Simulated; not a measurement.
**Run report: Mo₁₂C, geometry relaxation (part 1 of 2)**

Mo₁₂C (slab, 13 atoms in the cell), computed with DFT LDA, scalar-relativistic, plane waves, PAW, no spin polarisation.

The structure derives from an entry of the Crystallography Open Database. The input holds or restrains some coordinates. Forces given for the steps count only the free coordinates. Figures and captions count atoms from 1; the log counts them from 0 in places.

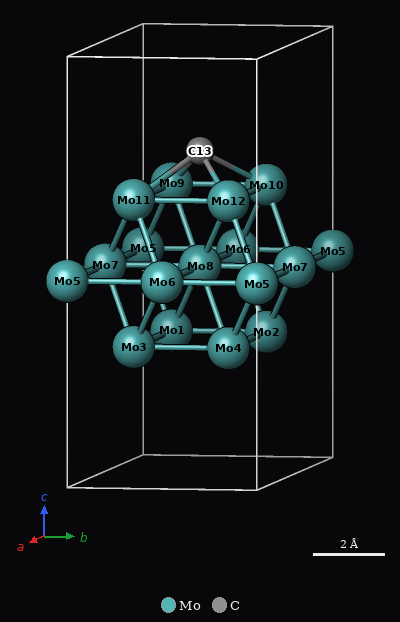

**Figure 1.** The input geometry (ball-and-stick view of the cell of the calculation, with the vacuum cut short, seen slightly off an axis; atoms are numbered from 1 in the order of the input). An atom can appear more than once, as a periodic image.

Results in brief:

```csv
quantity,value
outcome,converged under the restraints of the input
electrons treated,172
free energy,−58345.6933 eV
"work function, top face",5.68 eV
"work function, bottom face",4.98 eV
Fermi energy,3.977 eV
gap on the k-point mesh,none (metallic)
final volume,540.47 Å³
work function (upper face),5.68 eV
"largest force (length of the vector) at the end, held atoms and coordinates included",1.134 eV/Å
hardware,"4 threads of Arm Neoverse N1, 98 GiB of memory available, shared host"
wall time,98 s (CPU time 6.4 min)
peak memory,1.4 GiB
```

Warnings of the run: the exchange-correlation potential is rough where the density is thin.

Input file:
```yaml
crystal:
  lattice:
    - [5.3887247571, 0.0, 0.0]
    - [-1.7962415857, 5.0805384236, 0.0]
    - [0.0, 0.0, 19.7413781192]
  atoms:
    - { symbol: Mo, position: [0.25, 0.25, 0.2026200996] }
    - { symbol: Mo, position: [0.25, 0.75, 0.2026200996] }
    - { symbol: Mo, position: [0.75, 0.25, 0.2026200996] }
    - { symbol: Mo, position: [0.75, 0.75, 0.2026200996] }
    - { symbol: Mo, position: [0.0, 0.0, 0.3100443415] }
    - { symbol: Mo, position: [0.0, 0.5, 0.3100443415] }
    - { symbol: Mo, position: [0.5, 0.0, 0.3100443415] }
    - { symbol: Mo, position: [0.5, 0.5, 0.3100443415] }
    - { symbol: Mo, position: [0.25, 0.25, 0.4174672138] }
    - { symbol: Mo, position: [0.25, 0.75, 0.4174672138] }
    - { symbol: Mo, position: [0.75, 0.25, 0.4174672138] }
    - { symbol: Mo, position: [0.75, 0.75, 0.4174672138] }
    - { symbol: C, position: [0.5, 0.5, 0.4782532436] }
basis:
  ecutwfc: 420
kpoints:
  mp_grid: { grid: [5, 5, 1] }
hamiltonian:
  xc: lda
scf:
  occupations: { method: gaussian, width: 0.1 }
output:
  forces: true
  eigenvalues: true
  write_density: true
  write_potential: true
  elf: true
  volumetric_format: npy
relax:
  adjacent_minimum: "off"
  f_tol: 0.025
  max_steps: 16
  constraints:
    - { sites: [0, 1, 2, 3, 4, 5, 6, 7, 8, 9, 10, 11] }
    - { sites: [12], fix: xy }
efield:
  axis: 3
  dipole_correction: true
  ramp_width: 0.04
```

Launched with:
```bash
dft run input.yaml --threads 4 --pin off --max-ram 12288MiB --backend cpu --events-out ev --progress --plain --runs-dir out
```

The program's output:
```
Engine: dft, aarch64-unknown-linux-gnu
Pseudopotentials: kind: paw
Pseudopotential: Mo, paw, valence charge 14, recommended cutoff 420 eV (normal), Mo.paw
Pseudopotential: C, paw, valence charge 4, recommended cutoff 420 eV (normal), C.paw
Functional definition: SPW92
  exchange = slater_x
  correlation = pw_c
Crystal: 13 atoms, lattice volume = 540.472 Å³
Basis set: ecut = 420 eV, 10549 PW (Γ)
Bands: 104, of which v1, the nominal top of the filled ones, is band 86 counted from 1 (85 counted from 0)
Symmetry: 4 space group operations
Space group: Cmm2 (ITA 35), of the structure as read, at distance tolerance 8.1e-5 Å
k-points: 9 of 25
Non-local potential: Mo, projectors of the file, l = 0: 3, l = 1: 2, l = 2: 2, l = 3: 1
Non-local potential: C, projectors of the file, l = 0: 2, l = 1: 2, l = 2: 1
PAW form: soft (Blöchl's): semilocal exchange-correlation on the pseudo side does not see the compensation charge
PAW frozen core: Mo, regenerated for the run's functional, and the local potential with it (the file was generated under x = pbe(κ = 0.804, μ = 0.2195149727645171), c = pbe(β = 0.06672455060314922))
PAW frozen core: C, regenerated for the run's functional, and the local potential with it (the file was generated under x = pbe(κ = 0.804, μ = 0.2195149727645171), c = pbe(β = 0.06672455060314922))
PAW one-centre angular grid: Mo, 590 points (default); XC on 64 Gauss nodes
PAW one-centre angular grid: C, 110 points (default); XC on 64 Gauss nodes
Initial density: superposition of atomic densities (neutral atoms: chi_scale 0, normalization atom), corrected by the library's trained network
Initial wavefunctions: pseudopotential atomic-orbital guess
Functional: x = slater, c = lda
SCF iter   1: F=—  HF=-58345.727604 eV  |F-HF|=—  |Δ(HF+E_count)|=         —  Δρ=7.22e-3  dr2=1.27e0  ethr=1.77e-3  p=-0.053 e·Å  D=-1.78e-2 V/Å  ΔV_dip=0.35 eV  dr2_dipole=5.33e-1  V_vac-E_F(+/−)=5.40/5.05 eV  ⟨swp⟩=8.8  Hψ=4724  notcnv=0
efield: sawtooth ramp at fractional position 0.8204 (placed from the atoms, in the widest stretch of the axis that holds none; the zero of the levels goes with the place), width 0.0400; the density the first Hamiltonian is built on has a dipole p = -0.053 e·Å; the dipole correction subtracts the counter field D = -1.78e-2 V/Å, which shifts the + side's vacuum level by +0.35 eV against the − side's; the planar-averaged density in the ramp window peaks in size at 7.3e-5 e/Å³
preconditioner: auto → LDOS  [metal: Δε(μ)=0.017 eV  Ē_g=4.203 eV  σ=0.100 eV  W_gap=0.10  n_scr=94 (ndim 8)  ℏωp=13.9 eV  f_vac=0.571  D(μ)=12.29/eV (n_scr^D=76)  β→1.0]
SCF iter   2: F=—  HF=-58345.681651 eV  |F-HF|=—  |Δ(HF+E_count)|=   4.60e-2  Δρ=2.39e-3  dr2=4.46e-2  ethr=7.36e-4  p=-0.109 e·Å  D=-3.63e-2 V/Å  ΔV_dip=0.72 eV  dr2_dipole=1.26e-3  V_vac-E_F(+/−)=5.71/4.99 eV  ⟨swp⟩=1.4  Hψ=1093  notcnv=0  defer=14
SCF iter   3: F=—  HF=-58345.676577 eV  |F-HF|=—  |Δ(HF+E_count)|=   5.07e-3  Δρ=9.74e-4  dr2=1.04e-2  ethr=2.60e-5  p=-0.110 e·Å  D=-3.69e-2 V/Å  ΔV_dip=0.73 eV  dr2_dipole=6.52e-4  V_vac-E_F(+/−)=5.72/4.99 eV  ⟨swp⟩=3.3  Hψ=1680  notcnv=0  defer=14
SCF iter   4: F=—  HF=-58345.675765 eV  |F-HF|=—  |Δ(HF+E_count)|=   8.12e-4  Δρ=1.95e-4  dr2=4.61e-4  ethr=6.06e-6  p=-0.112 e·Å  D=-3.76e-2 V/Å  ΔV_dip=0.74 eV  dr2_dipole=5.17e-5  V_vac-E_F(+/−)=5.73/4.99 eV  ⟨swp⟩=2.0  Hψ=1241  notcnv=0  defer=9
SCF iter   5: F=—  HF=-58345.675739 eV  |F-HF|=—  |Δ(HF+E_count)|=   2.56e-5  Δρ=5.39e-5  dr2=1.97e-5  ethr=2.68e-7  p=-0.113 e·Å  D=-3.78e-2 V/Å  ΔV_dip=0.75 eV  dr2_dipole=7.03e-7  V_vac-E_F(+/−)=5.73/4.99 eV  ⟨swp⟩=3.2  Hψ=1501  notcnv=0  defer=4
SCF iter   6: F=-58345.675744 eV  HF=-58345.675745 eV  |F-HF|=1.11e-6  |Δ(HF+E_count)|=   6.27e-6  Δρ=2.06e-5  dr2=4.13e-6  ethr=9.08e-9  p=-0.113 e·Å  D=-3.79e-2 V/Å  ΔV_dip=0.75 eV  dr2_dipole=2.54e-8  V_vac-E_F(+/−)=5.73/4.99 eV  ⟨swp⟩=23.9  Hψ=10351  notcnv=0
SCF 1 converged in 6 iterations: F = -58345.675744 eV  dr2 = 4.13e-6
  greatest PAW one-centre occupation: 0.999 electrons in one spin orbital (limit 2), on the Mo atom at site 4 (counted from 0), in its partial waves of l = 0
relax step   1: F+E_penalty+E_count = -58345.67574431 eV  Δ(F+E_penalty+E_count) = +0.000e0 eV  max|allowed force component| = 7.660e-1 eV/Å  Δτ_max = 0.0000 Å  (6 SCF iters, dr2 threshold 1.56e-5 eV, accepted)
Initial density: handed on by an earlier stage of this run
Initial wavefunctions: those handed on with the density
iter 1 solved again at ethr=7.47e-6 eV; its pass at ethr=3.10e-3 eV (dr2=1.28e-2 eV) is discarded
SCF iter   1: F=—  HF=-58345.695296 eV  |F-HF|=—  |Δ(HF+E_count)|=         —  Δρ=1.16e-3  dr2=1.32e-2  ethr=7.47e-6  p=-0.113 e·Å  D=-3.79e-2 V/Å  ΔV_dip=0.75 eV  dr2_dipole=9.17e-4  V_vac-E_F(+/−)=5.73/4.99 eV  ⟨swp⟩=2.1  Hψ=2585  notcnv=0  defer=36
efield: sawtooth ramp at fractional position 0.8204 (handed on by an earlier solve), width 0.0400; the density the first Hamiltonian is built on has a dipole p = -0.113 e·Å; the dipole correction subtracts the counter field D = -3.79e-2 V/Å, which shifts the + side's vacuum level by +0.75 eV against the − side's; the planar-averaged density in the ramp window peaks in size at 5.7e-6 e/Å³
preconditioner: auto → LDOS  [metal: Δε(μ)=0.016 eV  Ē_g=4.195 eV  σ=0.100 eV  W_gap=0.09  n_scr=94 (ndim 8)  ℏωp=13.9 eV  f_vac=0.572  D(μ)=12.84/eV (n_scr^D=80)  β→1.0]
SCF iter   2: F=—  HF=-58345.694226 eV  |F-HF|=—  |Δ(HF+E_count)|=   1.07e-3  Δρ=8.62e-4  dr2=7.88e-3  ethr=7.47e-6  p=-0.106 e·Å  D=-3.55e-2 V/Å  ΔV_dip=0.70 eV  dr2_dipole=2.28e-4  V_vac-E_F(+/−)=5.68/4.98 eV  ⟨swp⟩=3.0  Hψ=1577  notcnv=0  defer=36
SCF iter   3: F=—  HF=-58345.692623 eV  |F-HF|=—  |Δ(HF+E_count)|=   1.60e-3  Δρ=1.39e-4  dr2=2.97e-4  ethr=4.58e-6  p=-0.108 e·Å  D=-3.60e-2 V/Å  ΔV_dip=0.71 eV  dr2_dipole=1.90e-5  V_vac-E_F(+/−)=5.70/4.98 eV  ⟨swp⟩=2.9  Hψ=1478  notcnv=0  defer=36
SCF iter   4: F=-58345.692551 eV  HF=-58345.692572 eV  |F-HF|=2.09e-5  |Δ(HF+E_count)|=   5.10e-5  Δρ=3.90e-5  dr2=2.51e-5  ethr=2.13e-8  p=-0.107 e·Å  D=-3.59e-2 V/Å  ΔV_dip=0.71 eV  dr2_dipole=4.38e-6  V_vac-E_F(+/−)=5.69/4.98 eV  ⟨swp⟩=20.8  Hψ=11191  notcnv=0
SCF 2 converged in 4 iterations: F = -58345.692551 eV  dr2 = 2.51e-5
  greatest PAW one-centre occupation: 0.999 electrons in one spin orbital (limit 2), on the Mo atom at site 11 (counted from 0), in its partial waves of l = 0
relax step   2: F+E_penalty+E_count = -58345.69255097 eV  Δ(F+E_penalty+E_count) = -1.681e-2 eV  max|allowed force component| = 1.562e-1 eV/Å  Δτ_max = 0.0363 Å  (4 SCF iters, dr2 threshold 3.67e-5 eV, accepted)
SCF iter   1: F=—  HF=-58345.693125 eV  |F-HF|=—  |Δ(HF+E_count)|=         —  Δρ=3.16e-4  dr2=1.07e-3  ethr=4.79e-6  p=-0.107 e·Å  D=-3.59e-2 V/Å  ΔV_dip=0.71 eV  dr2_dipole=9.04e-5  V_vac-E_F(+/−)=5.69/4.98 eV  ⟨swp⟩=2.0  Hψ=1494  notcnv=0  defer=1
efield: sawtooth ramp at fractional position 0.8204 (handed on by an earlier solve), width 0.0400; the density the first Hamiltonian is built on has a dipole p = -0.107 e·Å; the dipole correction subtracts the counter field D = -3.59e-2 V/Å, which shifts the + side's vacuum level by +0.71 eV against the − side's; the planar-averaged density in the ramp window peaks in size at 5.9e-6 e/Å³
preconditioner: auto → LDOS  [metal: Δε(μ)=0.016 eV  Ē_g=4.194 eV  σ=0.100 eV  W_gap=0.09  n_scr=94 (ndim 8)  ℏωp=13.9 eV  f_vac=0.572  D(μ)=12.90/eV (n_scr^D=80)  β→1.0]
SCF iter   2: F=—  HF=-58345.693352 eV  |F-HF|=—  |Δ(HF+E_count)|=   2.27e-4  Δρ=2.23e-4  dr2=4.83e-4  ethr=6.19e-7  p=-0.105 e·Å  D=-3.52e-2 V/Å  ΔV_dip=0.70 eV  dr2_dipole=1.05e-5  V_vac-E_F(+/−)=5.68/4.98 eV  ⟨swp⟩=3.0  Hψ=1701  notcnv=0  defer=1
SCF iter   3: F=—  HF=-58345.693265 eV  |F-HF|=—  |Δ(HF+E_count)|=   8.66e-5  Δρ=3.92e-5  dr2=2.39e-5  ethr=2.81e-7  p=-0.106 e·Å  D=-3.54e-2 V/Å  ΔV_dip=0.70 eV  dr2_dipole=2.08e-6  V_vac-E_F(+/−)=5.68/4.98 eV  ⟨swp⟩=3.0  Hψ=1507  notcnv=0  defer=1
SCF iter   4: F=—  HF=-58345.693263 eV  |F-HF|=—  |Δ(HF+E_count)|=   2.74e-6  Δρ=1.26e-5  dr2=2.80e-6  ethr=1.39e-8  p=-0.105 e·Å  D=-3.53e-2 V/Å  ΔV_dip=0.70 eV  dr2_dipole=3.49e-7  V_vac-E_F(+/−)=5.68/4.98 eV  ⟨swp⟩=2.6  Hψ=1650  notcnv=0  defer=1
SCF iter   5: F=-58345.693263 eV  HF=-58345.693263 eV  |F-HF|=5.16e-8  |Δ(HF+E_count)|=   1.22e-7  Δρ=3.48e-6  dr2=1.35e-7  ethr=8.87e-10  p=-0.105 e·Å  D=-3.53e-2 V/Å  ΔV_dip=0.70 eV  dr2_dipole=1.70e-8  V_vac-E_F(+/−)=5.68/4.98 eV  ⟨swp⟩=19.3  Hψ=8949  notcnv=0
SCF 3 converged in 5 iterations: F = -58345.693263 eV  dr2 = 1.35e-7
relax step   3: F+E_penalty+E_count = -58345.69326273 eV  Δ(F+E_penalty+E_count) = -7.118e-4 eV  max|allowed force component| = 2.903e-3 eV/Å  Δτ_max = 0.0091 Å  (5 SCF iters, dr2 threshold 1.53e-6 eV, accepted)
iter 1 solved again at ethr=7.81e-11 eV; its pass at ethr=3.10e-3 eV (dr2=1.34e-7 eV) is discarded
SCF iter   1: F=—  HF=-58345.693263 eV  |F-HF|=—  |Δ(HF+E_count)|=         —  Δρ=3.48e-6  dr2=1.35e-7  ethr=7.81e-11  p=-0.105 e·Å  D=-3.53e-2 V/Å  ΔV_dip=0.70 eV  dr2_dipole=1.70e-8  V_vac-E_F(+/−)=5.68/4.98 eV  ⟨swp⟩=1.0  Hψ=2232  notcnv=0
efield: sawtooth ramp at fractional position 0.8204 (handed on by an earlier solve), width 0.0400; the density the first Hamiltonian is built on has a dipole p = -0.105 e·Å; the dipole correction subtracts the counter field D = -3.53e-2 V/Å, which shifts the + side's vacuum level by +0.70 eV against the − side's; the planar-averaged density in the ramp window peaks in size at 5.8e-6 e/Å³
preconditioner: auto → LDOS  [metal: Δε(μ)=0.017 eV  Ē_g=4.194 eV  σ=0.100 eV  W_gap=0.10  n_scr=94 (ndim 8)  ℏωp=13.9 eV  f_vac=0.572  D(μ)=12.90/eV (n_scr^D=80)  β→1.0]
SCF iter   2: F=-58345.693263 eV  HF=-58345.693263 eV  |F-HF|=5.93e-8  |Δ(HF+E_count)|=   6.80e-8  Δρ=2.46e-6  dr2=7.74e-8  ethr=5.81e-11  p=-0.105 e·Å  D=-3.53e-2 V/Å  ΔV_dip=0.70 eV  dr2_dipole=5.29e-10  V_vac-E_F(+/−)=5.68/4.98 eV  ⟨swp⟩=9.6  Hψ=7608  notcnv=0
SCF 4 converged in 2 iterations: F = -58345.693263 eV  dr2 = 7.74e-8
relax step   4: F+E_penalty+E_count = -58345.69326279 eV  Δ(F+E_penalty+E_count) = -6.029e-8 eV  max|allowed force component| = 3.037e-3 eV/Å  Δτ_max = 0.0000 Å  (2 SCF iters, accepted)
```

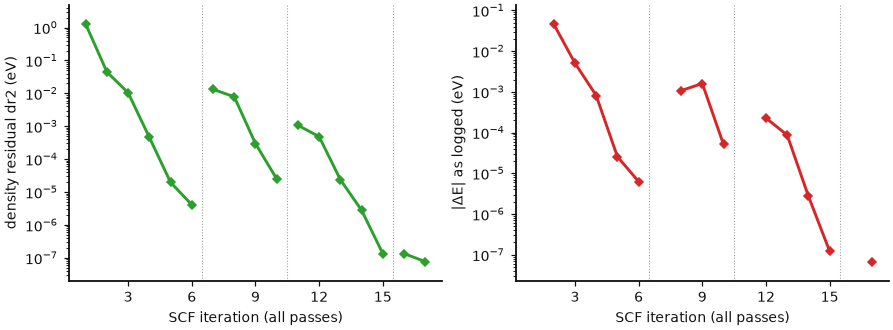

**Figure 2.** Convergence of the self-consistent field: density residual dr2 and size of the energy change against the SCF iteration. The dotted lines part the SCF passes of the relaxation: geometry steps, rejected trials and re-solves on a re-selected basis. The passes take 6, 4, 5 and 2 iterations.

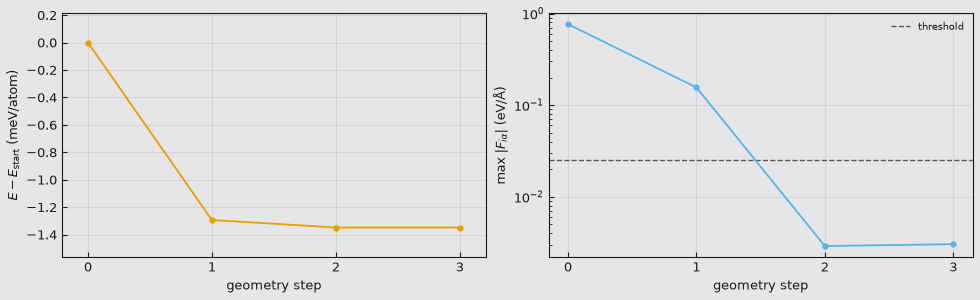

**Figure 3.** Progress of the restrained relaxation, step by step (the first geometry is step 0 here and step 1 in the log).

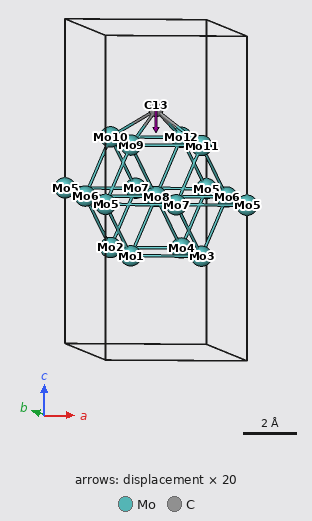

**Figure 4.** The starting structure with the displacements as pink arrows, magnified 20 times (ball-and-stick view of the cell of the calculation, with the vacuum cut short, seen slightly off an axis). After 3 geometry steps the energy has fallen by 1.3 meV per atom. The largest force component goes from 0.77 to 0.003 eV/Å. The atom that moves furthest is C13 (0.045 Å). Mo stays in place. The cell doesn't change. Among the contacts that change: Mo12–C13 1.965 → 1.937 Å, Mo10–C13 2.506 → 2.485 Å. Among the angles that change: Mo9–C13–Mo12 104.7° → 106.8°. (Atoms are counted from 1 in the order of the input.)

```
WARN: The output density's exchange-correlation potential varies sharply where the density is thin. Do not read a vacuum level from v_tot or v_xc, or from such a field of the output density. On a cell that repeats whose density bears no net charge and no dipole along the vacuum's axis use v_es (v_loc + v_h of the components); under efield.dipole_correction with no amplitude use v_es + v_field, which holds any external_charges[].barrier, or the levels of the report's work_function block, which leave it out; under a non-zero efield.amplitude the vacuum is tilted and has no level; on a cell that repeats and bears such a dipole with no correction it is tilted too, and efield.dipole_correction with no amplitude gives each side of its ramp a level where efield: is served; in a cell that repeats whose density bears a net charge (total_charge, or a fill off its count) it is curved and has none; of a slab under crystal.periodic whose density bears no net charge use v_es, which has a level on each side, short of where the two are joined; of another it falls or rises all the way out and has none; of a slab beside external_charges read slab_vacuum_level instead, which it has where they leave it neutral. The grid or the basis barely resolves most such structure, and the values can differ between equally converged runs; as a rule a tighter scf.convergence.dr2_threshold does not remove it. Where the density itself ripples (under the LDA too) a higher basis.ecutwfc lessens it. The files hold the spikes' plane waves up to the density's cutoff. Files: v_tot_of_output_density and the like, and their columns of v_z.tsv (output.write_potential); v_xc_of_output_density and the like, and their columns of v_comp_z.tsv (output.write_potential_components). Measured: with its Gaussian average of σ = 0.25 Å subtracted twice, the exchange-correlation potential is over 0.1 eV at 135 of the grid points where the equally averaged density (valence and model cores) is under 1e-3 e/Å³, and 0.405 eV at the most among them, at an averaged density of 2.4e-5 e/Å³. The input density's (outcome.potential() and, of a run that writes arrays, v_tot and v_xc) is over 0.1 eV, so measured, at 126 points of its own thin density, 0.407 eV at the most. See output.write_potential in the manual, Limitations
SCF converged after 2 iterations
Free energy (F): -58345.693263 eV
Harris-Foulkes:  -58345.693263 eV  (|F-HF|=5.93e-8)
Internal energy: -58345.628767 eV  (E = F + TS)
E sigma→0 (E₀):  -58345.661015 eV
Entropy (-TS):   -0.064496 eV (-4.961 meV/atom)
Fermi energy:    3.976762 eV
Dipole field:    D = -0.035309 V/Å  (p = -0.105463 e·Å, saw-weighted, corrected)
Work function:   Φ+ = 5.6797 eV   Φ− = 4.9826 eV
Levels:          The Fermi level and band energies are counted from a zero that moves with the ramp; work functions are not
```
